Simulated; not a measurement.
# C₃H₁₂FHfN₃: one molecule under many settings

How do the results and run time of C₃H₁₂FHfN₃ respond when the settings are drawn wide?

Program: an electronic-structure code, Gaussian basis. Level of theory: the settings change from run to run. These are calculated values, not measurements.

### 1 The geometry

The geometry comes from an earlier relaxation with PBE0-D4 in a triple-zeta def2 set; it is a stationary point, not always the lowest conformer. Hf takes a core potential in def2 sets; no spin-orbit term is included.

SMILES `C[NH][Hf]([F])([NH]C)[NH]C`, 20 atoms, charge 0, spin multiplicity 1.

Atoms are counted from 1 here; the program's logs count them from 0.

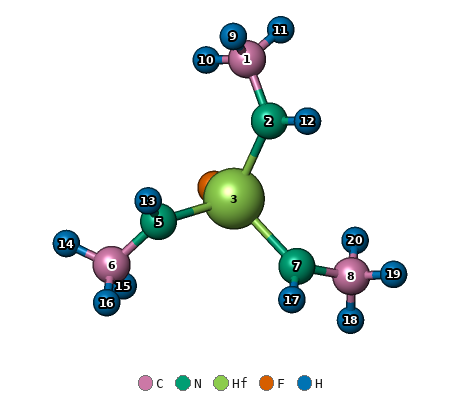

The geometry (carbon pink, nitrogen teal, hafnium green, fluorine orange, hydrogen blue); atoms are numbered from 1 in the order of the file.

### 2 RPA/def2-TZVPD

File in.yaml:

```yaml
crystal:
  periodic: [false, false, false]
  atoms:
    - {symbol: C, position_ang: [2.097054, -0.412179, -2.249078]}
    - {symbol: N, position_ang: [1.712460, -0.288203, -0.857548]}
    - {symbol: Hf, position_ang: [-0.195974, -0.224073, -0.150423]}
    - {symbol: F, position_ang: [-1.332197, -1.526099, -1.029699]}
    - {symbol: N, position_ang: [-0.872671, 1.676454, -0.426736]}
    - {symbol: C, position_ang: [-2.254729, 2.105037, -0.351429]}
    - {symbol: N, position_ang: [-0.100757, -0.540714, 1.858754]}
    - {symbol: C, position_ang: [0.038660, -1.828977, 2.507244]}
    - {symbol: H, position_ang: [2.721238, 0.424501, -2.587337]}
    - {symbol: H, position_ang: [1.208269, -0.419534, -2.889326]}
    - {symbol: H, position_ang: [2.641174, -1.341752, -2.457383]}
    - {symbol: H, position_ang: [2.518106, -0.301979, -0.247468]}
    - {symbol: H, position_ang: [-0.263994, 2.434468, -0.703075]}
    - {symbol: H, position_ang: [-2.631938, 2.489764, -1.307032]}
    - {symbol: H, position_ang: [-2.898699, 1.262555, -0.076955]}
    - {symbol: H, position_ang: [-2.411945, 2.881461, 0.407866]}
    - {symbol: H, position_ang: [-0.213095, 0.203701, 2.532999]}
    - {symbol: H, position_ang: [-0.826801, -2.085595, 3.130626]}
    - {symbol: H, position_ang: [0.934749, -1.886093, 3.137993]}
    - {symbol: H, position_ang: [0.131080, -2.622725, 1.757997]}
basis:
  gaussian: {orbitals: def2-TZVPD}
hamiltonian: {xc: {name: HF}}
correlation: {method: rpa}
```

The run is started by

```
$ dft run in.yaml --threads 4 --pin off --events-out ev --progress --plain --max-ram 46080MiB --backend cuda --devices 0, --max-vram 37GiB
```

Output:

```text
Functional definition: HF
  name "HF"
  cite "Fock, Z. Phys. 61, 126 (1930) doi:10.1007/BF01340294"
  parent pbe
  exchange = exact_x
  correlation = 0
2974 factors; integrals over basis functions are off by at most 1.2e-3 eV
mean field evaluation 1: about -11723.8639 eV, gradient 6.8e1 eV
mean field evaluation 2: about -11723.9617 eV, gradient 6.8e1 eV
mean field evaluation 4: about -11733.2691 eV, gradient 5.2e0 eV
mean field evaluation 8: about -11733.3751 eV, gradient 4.0e-1 eV
mean field -11733.37565198 eV, -431.1936020427 hartree, gradient 2.3e-6 eV, S^2 0.000000; 0 other end points of the search recorded, 0 dependent functions left out
7 core orbitals not correlated: weight in the atoms' cores, before any rotation towards them, 1.000 or more for the frozen orbitals, at most 0.000 for the correlated occupied ones
reference -11733.37565198 eV, -431.1936020427 hartree; 29, 29 occupied and 377, 377 virtual orbitals, 2974 factors
Total energy: -11787.04171684 eV, -433.1657935500 hartree
```

It took 6.5 s on 1 × H100 (card shared with other runs) with 4 threads of AMD EPYC 7R13, shared host; peak host memory 2.4 GiB.

### 3 rPW86-PBE/def2-TZVPD

Options: coordinates scaled by 0.92, a grid of angular degree 11, rVV10 dispersion, high accuracy.

File in.yaml:

```yaml
crystal:
  periodic: [false, false, false]
  atoms:
    - {symbol: C, position_ang: [1.929290, -0.379204, -2.069152]}
    - {symbol: N, position_ang: [1.575463, -0.265147, -0.788945]}
    - {symbol: Hf, position_ang: [-0.180296, -0.206147, -0.138389]}
    - {symbol: F, position_ang: [-1.225622, -1.404011, -0.947323]}
    - {symbol: N, position_ang: [-0.802857, 1.542338, -0.392598]}
    - {symbol: C, position_ang: [-2.074351, 1.936634, -0.323314]}
    - {symbol: N, position_ang: [-0.092696, -0.497457, 1.710054]}
    - {symbol: C, position_ang: [0.035567, -1.682659, 2.306664]}
    - {symbol: H, position_ang: [2.503539, 0.390541, -2.380350]}
    - {symbol: H, position_ang: [1.111607, -0.385971, -2.658180]}
    - {symbol: H, position_ang: [2.429880, -1.234411, -2.260792]}
    - {symbol: H, position_ang: [2.316658, -0.277821, -0.227671]}
    - {symbol: H, position_ang: [-0.242875, 2.239711, -0.646829]}
    - {symbol: H, position_ang: [-2.421383, 2.290583, -1.202470]}
    - {symbol: H, position_ang: [-2.666803, 1.161550, -0.070799]}
    - {symbol: H, position_ang: [-2.218989, 2.650944, 0.375237]}
    - {symbol: H, position_ang: [-0.196047, 0.187405, 2.330359]}
    - {symbol: H, position_ang: [-0.760657, -1.918748, 2.880176]}
    - {symbol: H, position_ang: [0.859969, -1.735206, 2.886954]}
    - {symbol: H, position_ang: [0.120594, -2.412907, 1.617357]}
basis:
  gaussian: {orbitals: def2-TZVPD, final_grid: {core_spheres: 5, valence_spheres: 4, degree: 11}}
hamiltonian: {xc: {name: rPW86-PBE}, dispersion: rvv10}
accuracy: high
output: {forces: true}
```

The command is unchanged.

Output, cut to the lines that bear on the results:

```text
Functional definition: rPW86-PBE+rVV10
  name "rPW86-PBE+rVV10"
  cite "Murray, Lee & Langreth, J. Chem. Theory Comput. 5, 2754 (2009) doi:10.1021/ct900365q"
  cite "Perdew, Burke & Ernzerhof, Phys. Rev. Lett. 77, 3865 (1996) doi:10.1103/PhysRevLett.77.3865"
  cite "Vydrov & Van Voorhis, J. Chem. Phys. 133, 244103 (2010) doi:10.1063/1.3521275"
  cite "Sabatini, Gorni & de Gironcoli, Phys. Rev. B 87, 041108(R) (2013) doi:10.1103/PhysRevB.87.041108"
  parent "pbe"
[...]
6927 factors; integrals over basis functions are off by at most 1.9e-6 eV
[...]
mean field -11822.21282679 eV, -434.4583080007 hartree, gradient 4.5e-8 eV, S^2 0.000000; 0 other end points of the search recorded, 0 dependent functions left out
[...]
reference -11822.21286598 eV, -434.4583094411 hartree; 36, 36 occupied and 377, 377 virtual orbitals, 6927 factors
Total energy: -11822.21286598 eV, -434.4583094411 hartree
[...]
Atom 10 at     2.429880    -1.234411    -2.260792 Å, force     1.997896    -3.345197    -0.967333 eV/Å
Atom 11 at     2.316658    -0.277821    -0.227671 Å, force     3.932334     0.082131     3.378639 eV/Å
Atom 12 at    -0.242875     2.239711    -0.646829 Å, force     3.034857     3.812352    -1.386333 eV/Å
Atom 13 at    -2.421383     2.290583    -1.202470 Å, force    -1.581717     1.439845    -3.406657 eV/Å
Atom 14 at    -2.666803     1.161550    -0.070799 Å, force    -2.358407    -2.941506     0.987388 eV/Å
Atom 15 at    -2.218989     2.650944     0.375237 Å, force    -0.809111     2.721964     2.659979 eV/Å
Atom 16 at    -0.196047     0.187405     2.330359 Å, force    -0.590895     3.948071     3.184894 eV/Å
Atom 17 at    -0.760657    -1.918748     2.880176 Å, force    -2.986679    -1.096440     2.352768 eV/Å
Atom 18 at     0.859969    -1.735206     2.886954 Å, force     3.288800    -0.426775     2.322131 eV/Å
Atom 19 at     0.120594    -2.412907     1.617357 Å, force     0.333367    -3.088012    -2.452209 eV/Å
Dipole moment:     0.263173     0.288789     0.187537 e Å
```

Wall time 12 s (1 × H100 (card shared with other runs) with 4 threads of AMD EPYC 7R13, shared host); peak host memory 1.7 GiB.

Largest force 7.176 eV/Å, dipole 2.08 D.

### 4 r2SCAN0/def2-TZVPD

Options: charge +1, multiplicity 2, atoms shaken by 0.03 Å, D4 dispersion, relativity set to none.

File in.yaml:

```yaml
crystal:
  periodic: [false, false, false]
  atoms:
    - {symbol: C, position_ang: [2.095795, -0.467376, -2.285663]}
    - {symbol: N, position_ang: [1.736402, -0.285351, -0.791582]}
    - {symbol: Hf, position_ang: [-0.219716, -0.190429, -0.149347]}
    - {symbol: F, position_ang: [-1.305774, -1.432852, -0.958357]}
    - {symbol: N, position_ang: [-0.877137, 1.701890, -0.402077]}
    - {symbol: C, position_ang: [-2.248375, 2.039186, -0.367077]}
    - {symbol: N, position_ang: [-0.076865, -0.499442, 1.859850]}
    - {symbol: C, position_ang: [0.085416, -1.831694, 2.488677]}
    - {symbol: H, position_ang: [2.691894, 0.403181, -2.592893]}
    - {symbol: H, position_ang: [1.256893, -0.401398, -2.845167]}
    - {symbol: H, position_ang: [2.638124, -1.357877, -2.478306]}
    - {symbol: H, position_ang: [2.563078, -0.300325, -0.251503]}
    - {symbol: H, position_ang: [-0.280539, 2.411382, -0.708035]}
    - {symbol: H, position_ang: [-2.633260, 2.497157, -1.268168]}
    - {symbol: H, position_ang: [-2.891502, 1.274541, -0.097515]}
    - {symbol: H, position_ang: [-2.413600, 2.870647, 0.421928]}
    - {symbol: H, position_ang: [-0.228266, 0.222283, 2.551488]}
    - {symbol: H, position_ang: [-0.831538, -2.094528, 3.097141]}
    - {symbol: H, position_ang: [0.944779, -1.888178, 3.129813]}
    - {symbol: H, position_ang: [0.196770, -2.656299, 1.795266]}
basis:
  gaussian: {orbitals: def2-TZVPD}
total_charge: 1
magnetization: {spin_polarized: true, initial_magnetization: 1}
hamiltonian: {xc: {name: r2SCAN0}, dispersion: d4, pseudopotentials: {relativity: none}}
output: {forces: true}
```

Same command.

Output, cut to the lines that bear on the results:

```text
Functional definition: r2SCAN0
  name "r2SCAN0"
  cite "Bursch, Neugebauer, Ehlert & Grimme, J. Chem. Phys. 156, 134105 (2022) doi:10.1063/5.0086040"
  cite "Furness, Kaplan, Ning, Perdew & Sun, J. Phys. Chem. Lett. 11, 8208 (2020) doi:10.1021/acs.jpclett.0c02405"
  cite "Furness, Kaplan, Ning, Perdew & Sun, J. Phys. Chem. Lett. 11, 9248 (2020) doi:10.1021/acs.jpclett.0c03077"
  parent r2scan
[...]
2307 factors; their error is unknown
[...]
mean field -11793.50883484 eV, -433.4034557531 hartree, gradient 2.7e-5 eV, S^2 0.786963; 5 other end points of the search recorded, 0 dependent functions left out
[...]
reference -11793.50885599 eV, -433.4034565302 hartree; 36, 35 occupied and 377, 378 virtual orbitals, 2307 factors
Total energy: -11793.63313972 eV, -433.4080238729 hartree
Atom 0 at     2.095795    -0.467376    -2.285663 Å, force     1.656073     1.645956     3.571392 eV/Å
[...]
Atom 10 at     2.638124    -1.357877    -2.478306 Å, force     0.441159    -0.836395     0.037331 eV/Å
Atom 11 at     2.563078    -0.300325    -0.251503 Å, force     0.951401     0.249007     0.601162 eV/Å
Atom 12 at    -0.280539     2.411382    -0.708035 Å, force     0.787098     1.545379    -0.227052 eV/Å
Atom 13 at    -2.633260     2.497157    -1.268168 Å, force     0.096092    -0.027038    -0.502672 eV/Å
Atom 14 at    -2.891502     1.274541    -0.097515 Å, force    -0.991475    -1.847084     0.489315 eV/Å
Atom 15 at    -2.413600     2.870647     0.421928 Å, force     0.166214    -1.199021    -1.009607 eV/Å
Atom 16 at    -0.228266     0.222283     2.551488 Å, force     0.296117    -0.078961     0.137163 eV/Å
Atom 17 at    -0.831538    -2.094528     3.097141 Å, force     1.009420     0.427755    -0.476452 eV/Å
Atom 18 at     0.944779    -1.888178     3.129813 Å, force     0.385520     0.323157     0.448802 eV/Å
Atom 19 at     0.196770    -2.656299     1.795266 Å, force    -0.035698     0.244358    -0.604992 eV/Å
Dipole moment:     0.585375     0.409367     0.238372 e Å
```

It took 17 s on 1 × H100 (card shared with other runs) with 4 threads of AMD EPYC 7R13, shared host; peak host memory 1.2 GiB.

Largest force 4.267 eV/Å, ⟨S²⟩ 0.787.

### 5 rPW86-PBE/def2-mTZVPP

Options: atoms shaken by 0.15 Å.

File in.yaml:

```yaml
crystal:
  periodic: [false, false, false]
  atoms:
    - {symbol: C, position_ang: [2.087010, -0.183689, -2.134161]}
    - {symbol: N, position_ang: [2.137372, -0.264420, -1.025461]}
    - {symbol: Hf, position_ang: [-0.000967, -0.083865, -0.272856]}
    - {symbol: F, position_ang: [-1.482153, -1.704310, -1.084458]}
    - {symbol: N, position_ang: [-0.685427, 1.661930, -0.676146]}
    - {symbol: C, position_ang: [-2.333726, 2.294608, -0.217245]}
    - {symbol: N, position_ang: [-0.068904, -0.522323, 1.927565]}
    - {symbol: C, position_ang: [-0.012979, -1.624085, 2.599840]}
    - {symbol: H, position_ang: [2.709394, 0.305221, -2.583925]}
    - {symbol: H, position_ang: [1.380795, -0.606939, -2.809773]}
    - {symbol: H, position_ang: [2.699972, -1.295103, -2.153758]}
    - {symbol: H, position_ang: [2.578651, -0.549562, 0.036473]}
    - {symbol: H, position_ang: [-0.190539, 2.392186, -0.555569]}
    - {symbol: H, position_ang: [-2.503928, 2.611377, -1.211697]}
    - {symbol: H, position_ang: [-2.904226, 1.023051, 0.055893]}
    - {symbol: H, position_ang: [-2.200909, 3.009704, 0.439185]}
    - {symbol: H, position_ang: [-0.165557, 0.069551, 2.482283]}
    - {symbol: H, position_ang: [-0.696817, -2.236348, 3.114564]}
    - {symbol: H, position_ang: [0.655046, -2.068866, 3.211107]}
    - {symbol: H, position_ang: [0.152024, -2.835633, 1.590039]}
basis:
  gaussian: {orbitals: def2-mTZVPP}
hamiltonian: {xc: {name: rPW86-PBE}}
```

The run is started by

```
$ dft run in.yaml --threads 4 --pin off --events-out ev --progress --plain --max-ram 46080MiB --backend cpu
```

Output:

```text
Functional definition: rPW86-PBE
  name "rPW86-PBE"
  cite "Murray, Lee & Langreth, J. Chem. Theory Comput. 5, 2754 (2009) doi:10.1021/ct900365q"
  cite "Perdew, Burke & Ernzerhof, Phys. Rev. Lett. 77, 3865 (1996) doi:10.1103/PhysRevLett.77.3865"
  parent pbe
  exchange = rpw86_x
  correlation = pbe_c
2190 factors; their error is unknown
mean field evaluation 1: about -11760.1244 eV, gradient 1.7e2 eV
mean field evaluation 2: about -11348.5859 eV, gradient 4.1e2 eV
mean field evaluation 4: about -11775.0592 eV, gradient 1.3e2 eV
mean field evaluation 8: about -11816.8210 eV, gradient 6.4e0 eV
mean field evaluation 16: about -11816.8801 eV, gradient 4.6e-2 eV
mean field -11816.88005771 eV, -434.2623323520 hartree, gradient 4.8e-5 eV, S^2 0.000000; 0 other end points of the search recorded, 0 dependent functions left out
reference -11816.88020552 eV, -434.2623377839 hartree; 36, 36 occupied and 213, 213 virtual orbitals, 2190 factors
Total energy: -11816.88020552 eV, -434.2623377839 hartree
```

Wall time 7.5 s (4 threads of AMD EPYC 7R13, shared host); peak memory 0.56 GiB.

### 6 PBE/def2-mTZVPP

This run has multiplicity 3, a grid of angular degree 47, D3(BJ) with three-body dispersion, high accuracy.

File in.yaml:

```yaml
crystal:
  periodic: [false, false, false]
  atoms:
    - {symbol: C, position_ang: [2.097054, -0.412179, -2.249078]}
    - {symbol: N, position_ang: [1.712460, -0.288203, -0.857548]}
    - {symbol: Hf, position_ang: [-0.195974, -0.224073, -0.150423]}
    - {symbol: F, position_ang: [-1.332197, -1.526099, -1.029699]}
    - {symbol: N, position_ang: [-0.872671, 1.676454, -0.426736]}
    - {symbol: C, position_ang: [-2.254729, 2.105037, -0.351429]}
    - {symbol: N, position_ang: [-0.100757, -0.540714, 1.858754]}
    - {symbol: C, position_ang: [0.038660, -1.828977, 2.507244]}
    - {symbol: H, position_ang: [2.721238, 0.424501, -2.587337]}
    - {symbol: H, position_ang: [1.208269, -0.419534, -2.889326]}
    - {symbol: H, position_ang: [2.641174, -1.341752, -2.457383]}
    - {symbol: H, position_ang: [2.518106, -0.301979, -0.247468]}
    - {symbol: H, position_ang: [-0.263994, 2.434468, -0.703075]}
    - {symbol: H, position_ang: [-2.631938, 2.489764, -1.307032]}
    - {symbol: H, position_ang: [-2.898699, 1.262555, -0.076955]}
    - {symbol: H, position_ang: [-2.411945, 2.881461, 0.407866]}
    - {symbol: H, position_ang: [-0.213095, 0.203701, 2.532999]}
    - {symbol: H, position_ang: [-0.826801, -2.085595, 3.130626]}
    - {symbol: H, position_ang: [0.934749, -1.886093, 3.137993]}
    - {symbol: H, position_ang: [0.131080, -2.622725, 1.757997]}
basis:
  gaussian: {orbitals: def2-mTZVPP, final_grid: {core_spheres: 20, valence_spheres: 16, degree: 47}}
magnetization: {spin_polarized: true, initial_magnetization: 2}
hamiltonian: {xc: {name: PBE}, dispersion: d3bjatm}
accuracy: high
```

Same command.

Output, cut to the lines that bear on the results:

```text
Functional definition: PBE
  name "PBE"
  cite "Perdew, Burke & Ernzerhof, Phys. Rev. Lett. 77, 3865 (1996) doi:10.1103/PhysRevLett.77.3865"
  parent pbe
[...]
5480 factors; integrals over basis functions are off by at most 2.4e-7 eV
[...]
mean field -11792.29575025 eV, -433.3588757165 hartree, gradient 3.2e-8 eV, S^2 2.003665; 6 other end points of the search recorded, 0 dependent functions left out
reference -11792.29575834 eV, -433.3588760140 hartree; 37, 35 occupied and 212, 214 virtual orbitals, 5480 factors
Total energy: -11792.71775917 eV, -433.3743842582 hartree
```

It took 2.3 min on 4 threads of AMD EPYC 7R13, shared host; peak memory 2.4 GiB.

⟨S²⟩ 2.004.

### 7 rPW86-PBE/def2-mTZVP

Options: atoms shaken by 0.08 Å, rVV10 dispersion, the search for lower states set to off.

File in.yaml:

```yaml
crystal:
  periodic: [false, false, false]
  atoms:
    - {symbol: C, position_ang: [1.944108, -0.381655, -2.294710]}
    - {symbol: N, position_ang: [1.829093, -0.271832, -0.841071]}
    - {symbol: Hf, position_ang: [-0.202494, -0.214893, -0.093689]}
    - {symbol: F, position_ang: [-1.481458, -1.585583, -1.106865]}
    - {symbol: N, position_ang: [-0.862723, 1.756271, -0.546904]}
    - {symbol: C, position_ang: [-2.242194, 2.150203, -0.301933]}
    - {symbol: N, position_ang: [-0.079109, -0.600349, 1.774912]}
    - {symbol: C, position_ang: [0.009821, -1.817429, 2.540144]}
    - {symbol: H, position_ang: [2.722861, 0.380730, -2.594973]}
    - {symbol: H, position_ang: [1.143087, -0.370372, -2.776013]}
    - {symbol: H, position_ang: [2.565077, -1.278684, -2.390765]}
    - {symbol: H, position_ang: [2.383812, -0.257602, -0.328234]}
    - {symbol: H, position_ang: [-0.352844, 2.460545, -0.644890]}
    - {symbol: H, position_ang: [-2.684830, 2.567791, -1.454101]}
    - {symbol: H, position_ang: [-2.822782, 1.304191, 0.009680]}
    - {symbol: H, position_ang: [-2.446094, 2.899556, 0.328849]}
    - {symbol: H, position_ang: [-0.209273, 0.279546, 2.658968]}
    - {symbol: H, position_ang: [-0.875392, -2.072169, 3.196094]}
    - {symbol: H, position_ang: [0.916523, -1.730941, 3.214077]}
    - {symbol: H, position_ang: [0.124221, -2.687357, 1.722442]}
basis:
  gaussian: {orbitals: def2-mTZVP}
hamiltonian: {xc: {name: rPW86-PBE}, dispersion: rvv10}
scf: {lower_state_search: off}
```

Launched as before.

Output, cut to the lines that bear on the results:

```text
Functional definition: rPW86-PBE+rVV10
  name "rPW86-PBE+rVV10"
  cite "Murray, Lee & Langreth, J. Chem. Theory Comput. 5, 2754 (2009) doi:10.1021/ct900365q"
  cite "Perdew, Burke & Ernzerhof, Phys. Rev. Lett. 77, 3865 (1996) doi:10.1103/PhysRevLett.77.3865"
  cite "Vydrov & Van Voorhis, J. Chem. Phys. 133, 244103 (2010) doi:10.1063/1.3521275"
  cite "Sabatini, Gorni & de Gironcoli, Phys. Rev. B 87, 041108(R) (2013) doi:10.1103/PhysRevB.87.041108"
  parent "pbe"
[...]
1965 factors; their error is unknown
[...]
mean field -11819.52555021 eV, -434.3595524081 hartree, gradient 3.5e-6 eV, S^2 0.000000; 0 other end points of the search recorded, 0 dependent functions left out
reference -11819.52571369 eV, -434.3595584159 hartree; 36, 36 occupied and 169, 169 virtual orbitals, 1965 factors
Total energy: -11819.52571369 eV, -434.3595584159 hartree
Checks for a lower state left out: stability, starts, cluster_reference, orbital_swaps, neighbouring_geometries, increment
```

It took 5.5 s on 4 threads of AMD EPYC 7R13, shared host; peak memory 0.43 GiB.

(Continued in part 2 of 2.)
